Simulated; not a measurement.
# K2GaAgF6: switching between distorted minima

The task, for K2GaAgF6: relax along both signs of a mode and join the ends by a band.

Method: DFT PBEsol, scalar-relativistic, plane waves, PAW.

## 1. The starting structure

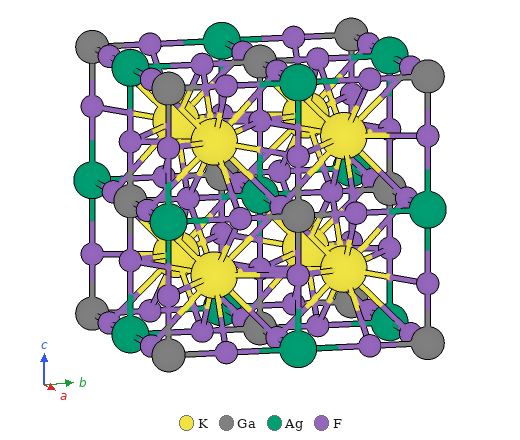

Start, viewed slightly off an axis; potassium yellow, gallium grey, silver teal, fluorine purple. Atoms on the faces are drawn again on the opposite ones. The cell drawn here is the conventional one.

As a file:

```xyz
10
Lattice="0.0000 4.2579 4.2579 4.2579 0.0000 4.2579 4.2579 4.2579 0.0000" Properties=species:S:1:pos:R:3 pbc="T T T"
K     2.1289    2.1289    2.1289
K     6.3868    6.3868    6.3868
Ga    0.0000    0.0000    0.0000
Ag    4.2579    4.2579    4.2579
F     4.2579    4.2579    1.8997
F     6.6161    4.2579    4.2579
F     4.2579    4.2579    6.6161
F     4.2579    1.8997    4.2579
F     4.2579    6.6161    4.2579
F     1.8997    4.2579    4.2579
```

It goes back to an entry of the Materials Project, which need not be the stable form.

It is the result of an earlier relaxation at this level (volume 15.44 Å³/atom; gap on the mesh: 2.07 eV).

## 2. Zero of energy

Reference values: F = -19107.4492 eV; pressure -0.03 GPa; largest force 0.000 eV/Å; gap on the mesh 2.07 eV. It was computed beforehand with the settings of the runs below.

## 3. Relaxing from the mode frozen in at +0.15 Å

Contents of input.yaml:

```yaml
crystal:
  lattice:
    - [0.0, 4.2578773968, 4.2578773968]
    - [4.2578773968, 0.0, 4.2578773968]
    - [4.2578773968, 4.2578773968, 0.0]
  atoms:
    - { symbol: K, position: [0.25, 0.25, 0.25] }
    - { symbol: K, position: [0.75, 0.75, 0.75] }
    - { symbol: Ga, position: [0.0, 0.0, 0.0] }
    - { symbol: Ag, position: [0.5, 0.5, 0.5] }
    - { symbol: F, position: [0.2054644597, 0.2406932805, 0.7945355403] }
    - { symbol: F, position: [0.2406932805, 0.7945355403, 0.7593067195] }
    - { symbol: F, position: [0.7945355403, 0.7593067195, 0.2054644597] }
    - { symbol: F, position: [0.2230788701, 0.7769211299, 0.2230788701] }
    - { symbol: F, position: [0.7769211299, 0.2230788701, 0.7769211299] }
    - { symbol: F, position: [0.7593067195, 0.2054644597, 0.2406932805] }
basis:
  ecutwfc: 420
kpoints:
  mp_grid: { grid: [6, 6, 6] }
hamiltonian:
  xc: pbesol
scf:
  occupations: { method: gaussian, width: 0.05 }
output:
  forces: true
  stress: true
  eigenvalues: true
relax:
  adjacent_minimum: "off"
  f_tol: 0.01
  max_steps: 60
```

The run is started by

```bash
> dft run input.yaml --threads 2 --pin off --max-ram 5120MiB --backend cpu --events-out ev --progress --plain --runs-dir out
```

The log of the run, shortened:

```text
Warning: output.stress: scf.convergence.dr2_threshold = 1e-7 eV (the SCF's general default) is looser than the 1e-9 eV advised for a printed stress (1e-10 eV for each atom of the cell: 10). What an SCF threshold leaves in a stress goes as its square root, and in the free energy as the [...]
Warning: RAYON_NUM_THREADS=2 ignored (pool sized by the plan → 2); use --threads N
[...]
Pseudopotentials: kind: paw
Pseudopotential: K, paw, valence charge 9, recommended cutoff 420 eV (normal), K.paw
Pseudopotential: Ga, paw, valence charge 13, recommended cutoff 420 eV (normal), Ga.paw
Pseudopotential: Ag, paw, valence charge 19, recommended cutoff 420 eV (normal), Ag.paw
Pseudopotential: F, paw, valence charge 7, recommended cutoff 420 eV (normal), F.paw
Functional definition: PBEsol
[...]
Crystal: 10 atoms, lattice volume = 154.387 Å³
Basis set: ecut = 420 eV, 2975 PW (Γ), exchange–correlation on 90×90×90 points (8 copies of the dense FFT grid, shifted against one another)
Bands: 56, of which v1, the nominal top of the filled ones, is band 46 counted from 1 (45 counted from 0)
Symmetry: 8 space group operations
Space group: I4/m (ITA 87), of the structure as read, at distance tolerance 5.4e-5 Å
k-points: 36 of 216
[...]
SCF iter   1: F=—  HF=-19107.519300 eV  |F-HF|=—  |Δ(HF+E_count)|=         —  Δρ=1.33e-2  dr2=1.73e-1  ethr=1.77e-3  ⟨swp⟩=6.9  Hψ=7862  notcnv=0  defer=65
[...]
SCF converged after 6 iterations
Free energy (F): -19107.541384 eV
[...]
E sigma→0 (E₀):  -19107.541384 eV
Fermi energy:    5.822617 eV
[...]
--- Forces (eV/Å), atoms counted from 1 ---
  atom   1  K      0.00000000     0.00000000    -0.00000000
  atom   2  K      0.00000000     0.00000000     0.00000000
  atom   3  Ga    -0.00000000     0.00000000     0.00000000
  atom   4  Ag     0.00000000     0.00000000    -0.00000000
  atom   5  F     -0.00052151    -0.00000000    -0.00027072
  atom   6  F      0.00027072     0.00000000    -0.00052151
  atom   7  F      0.00052151     0.00000000     0.00027072
  atom   8  F     -0.00000000     0.00038891     0.00000000
[...]
--- Stress (GPa, compression-positive) ---
       -1.130010       0.000000       0.000001
        0.000000      -0.139576       0.000000
       -0.000001       0.000000      -1.130010
  P = ⅓ Tr σ = -0.7999 GPa (-7.999 kbar)
--- Band table (eV; the first three rows and the last of 36) ---
[...]
--- Relaxed structure (9 steps of the walk, 8 accepted, 0 SCFs on fresh bases) ---
  F+E_penalty+E_count = -19107.54138382 eV   max|allowed force component| = 5.215e-4 eV/Å
  atoms:
    - { symbol: K, position: [0.25, 0.25, 0.25] }
    - { symbol: K, position: [0.75, 0.75, 0.75] }
    - { symbol: Ga, position: [-1.1172184964749392e-18, 2.820175749018811e-19, 1.2152328576742164e-18] }
    - { symbol: Ag, position: [0.5, 0.5, 0.5] }
    - { symbol: F, position: [0.16519660727945784, 0.2709295730611029, 0.8348033927205422] }
    - { symbol: F, position: [0.270929573061103, 0.834803392720542, 0.729070426938897] }
    - { symbol: F, position: [0.8348033927205422, 0.7290704269388969, 0.16519660727945784] }
    - { symbol: F, position: [0.2240667744046072, 0.7759332255953928, 0.2240667744046072] }
    - { symbol: F, position: [0.7759332255953927, 0.22406677440460732, 0.7759332255953928] }
    - { symbol: F, position: [0.729070426938897, 0.16519660727945773, 0.270929573061103] }
```

It took 38 s on 2 threads of Intel Xeon 6975P-C (Granite Rapids), shared host; peak memory 0.65 GiB.

The steps of the relaxation:

```
step  E - E(step 1) (eV/cell)  largest force component (eV/Å)
   1                   0.0000                          0.0652
   2                  -0.0077                          0.0679
   3                  -0.0166                          0.0743
   4                  -0.0266                          0.0775
   5                  -0.0370                          0.0769
   6                  -0.0710                          0.1063
   7                  -0.0660                          0.2050
   8                  -0.0723                          0.0227
   9                  -0.0725                          0.0005
```

Step 1 is the start. Step 7 was tried and not accepted.

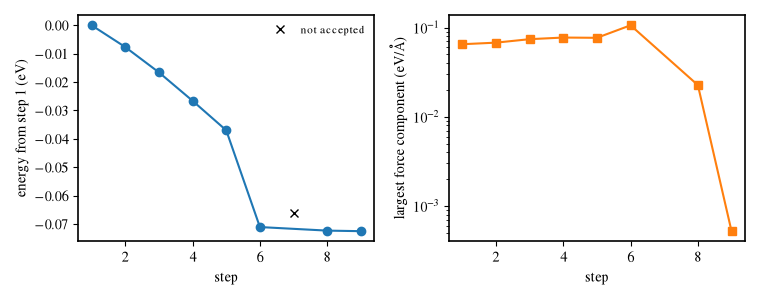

Energy and largest force along the relaxation.

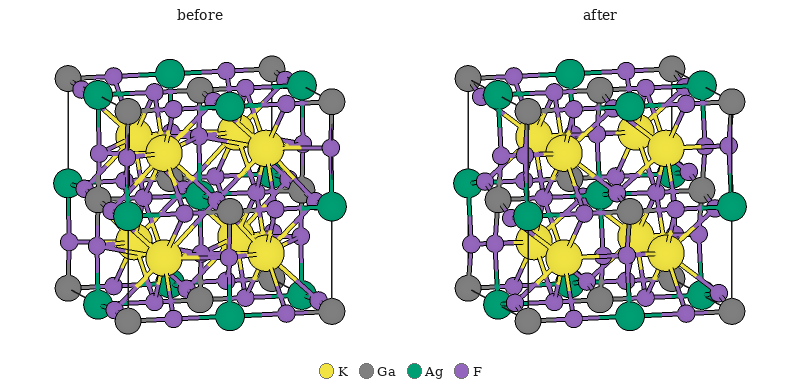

Before and after, at one scale.

## 4. The same system, input altered

Edit input.yaml of step 3 so:

```diff
@@ -22,8 +22,10 @@
   xc: pbesol
+  hubbard: { sites: [{ species: K, l: f, u_eff: 4.0 }] }
 scf:
   occupations: { method: gaussian, width: 0.05 }
+  max_iter: 60
 output:
   forces: true
+  eigenvalues: true
   stress: true
-  eigenvalues: true
 relax:
```

The run is started by

```bash
> dft run input.yaml --threads 2 --pin off --max-ram 5120MiB --backend cpu --events-out ev --progress --plain --runs-dir out
```

The log of the run:

```text
Error: inconsistent input (hamiltonian.hubbard.sites[].l, hamiltonian.hubbard.sites[].shell): the file of K doesn't list 4f, and it can't be added: PBE doesn't bind the shell 4f of the free atom, whose level lies at +0.87 eV. Type an atom or ion with it (hamiltonian.pseudopotentials.projection_atoms), take another file or name another shell
```

Wall time 0.16 s (2 threads of Intel Xeon 6975P-C (Granite Rapids), shared host); peak memory 0.097 GiB.

## 5. Diagnosis

The program refused the input before any cycle. The line that matters: «inconsistent input (hamiltonian.hubbard.sites[].l, hamiltonian.hubbard.sites[].shell): the file of K doesn't list 4f, and it can't be added: PBE doesn't bind the shell 4f of the free atom, whose level lies at +0.87 eV ...»

Look at the input: hamiltonian.hubbard.sites is [{species: K, l: f, u_eff: 4.0}]. There is no such shell to put a U on.

Fix: delete hamiltonian.hubbard.sites.

## 6. Relaxing from the mode frozen in at −0.15 Å

Edit input.yaml of step 3 so:

```diff
@@ -10,8 +10,8 @@
     - { symbol: Ag, position: [0.5, 0.5, 0.5] }
-    - { symbol: F, position: [0.2054644597, 0.2406932805, 0.7945355403] }
-    - { symbol: F, position: [0.2406932805, 0.7945355403, 0.7593067195] }
-    - { symbol: F, position: [0.7945355403, 0.7593067195, 0.2054644597] }
+    - { symbol: F, position: [0.2406932805, 0.2054644597, 0.7593067195] }
+    - { symbol: F, position: [0.2054644597, 0.7593067195, 0.7945355403] }
+    - { symbol: F, position: [0.7593067195, 0.7945355403, 0.2406932805] }
     - { symbol: F, position: [0.2230788701, 0.7769211299, 0.2230788701] }
     - { symbol: F, position: [0.7769211299, 0.2230788701, 0.7769211299] }
-    - { symbol: F, position: [0.7593067195, 0.2054644597, 0.2406932805] }
+    - { symbol: F, position: [0.7945355403, 0.2406932805, 0.2054644597] }
 basis:
```

The run is started by

```bash
> dft run input.yaml --threads 2 --pin off --max-ram 5120MiB --backend cpu --events-out ev --progress --plain --runs-dir out
```

The log of the run, shortened:

```text
Warning: output.stress: scf.convergence.dr2_threshold = 1e-7 eV (the SCF's general default) is looser than the 1e-9 eV advised for a printed stress (1e-10 eV for each atom of the cell: 10). What an SCF threshold leaves in a stress goes as its square root, and in the free energy as the [...]
Warning: RAYON_NUM_THREADS=2 ignored (pool sized by the plan → 2); use --threads N
[...]
Pseudopotentials: kind: paw
Pseudopotential: K, paw, valence charge 9, recommended cutoff 420 eV (normal), K.paw
Pseudopotential: Ga, paw, valence charge 13, recommended cutoff 420 eV (normal), Ga.paw
Pseudopotential: Ag, paw, valence charge 19, recommended cutoff 420 eV (normal), Ag.paw
Pseudopotential: F, paw, valence charge 7, recommended cutoff 420 eV (normal), F.paw
Functional definition: PBEsol
[...]
Crystal: 10 atoms, lattice volume = 154.387 Å³
Basis set: ecut = 420 eV, 2975 PW (Γ), exchange–correlation on 90×90×90 points (8 copies of the dense FFT grid, shifted against one another)
[...]
--- Stress (GPa, compression-positive) ---
       -1.129960       0.000000      -0.000001
        0.000000      -0.139587       0.000000
        0.000001       0.000000      -1.129960
  P = ⅓ Tr σ = -0.7998 GPa (-7.998 kbar)
--- Band table (eV; the first three rows and the last of 36) ---
[...]
--- Relaxed structure (9 steps of the walk, 8 accepted, 0 SCFs on fresh bases) ---
  F+E_penalty+E_count = -19107.54138383 eV   max|allowed force component| = 5.156e-4 eV/Å
  atoms:
    - { symbol: K, position: [0.25, 0.25, 0.25] }
    - { symbol: K, position: [0.75, 0.75, 0.75] }
    - { symbol: Ga, position: [-4.1887363292307353e-19, -7.830008639747434e-19, 3.730394360074789e-19] }
    - { symbol: Ag, position: [0.5, 0.5, 0.5] }
    - { symbol: F, position: [0.2709290821994985, 0.16519701919008614, 0.7290709178005014] }
    - { symbol: F, position: [0.16519701919008606, 0.7290709178005013, 0.834802980809914] }
    - { symbol: F, position: [0.7290709178005015, 0.8348029808099138, 0.2709290821994986] }
    - { symbol: F, position: [0.22406683810348704, 0.775933161896513, 0.22406683810348704] }
    - { symbol: F, position: [0.775933161896513, 0.22406683810348704, 0.7759331618965128] }
    - { symbol: F, position: [0.8348029808099138, 0.2709290821994985, 0.16519701919008623] }
```

Run time: 36 s. Hardware: 2 threads of Intel Xeon 6975P-C (Granite Rapids), shared host; peak memory 0.64 GiB.

The steps of the relaxation:

| step | E - E(step 1) (eV/cell) | largest force component (eV/Å) |
| --- | --- | --- |
| 1 | 0.0000 | 0.0652 |
| 2 | -0.0077 | 0.0679 |
| 3 | -0.0166 | 0.0743 |
| 4 | -0.0266 | 0.0775 |
| 5 | -0.0370 | 0.0769 |
| 6 | -0.0711 | 0.1048 |
| 7 | -0.0660 | 0.2042 |
| 8 | -0.0723 | 0.0224 |
| 9 | -0.0725 | 0.0005 |

Step 1 is the start. Step 7 was tried and not accepted.

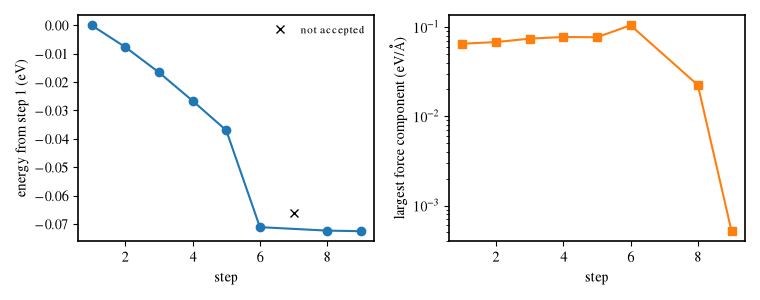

Energy and largest force along the relaxation.

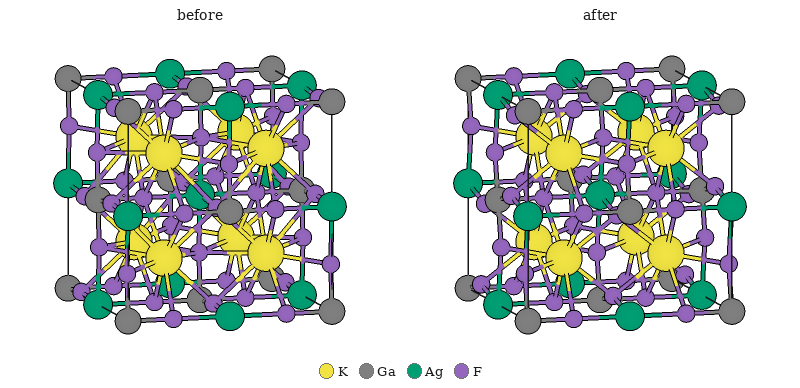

Before and after, at one scale.

(Part 1 of 2 ends here.)
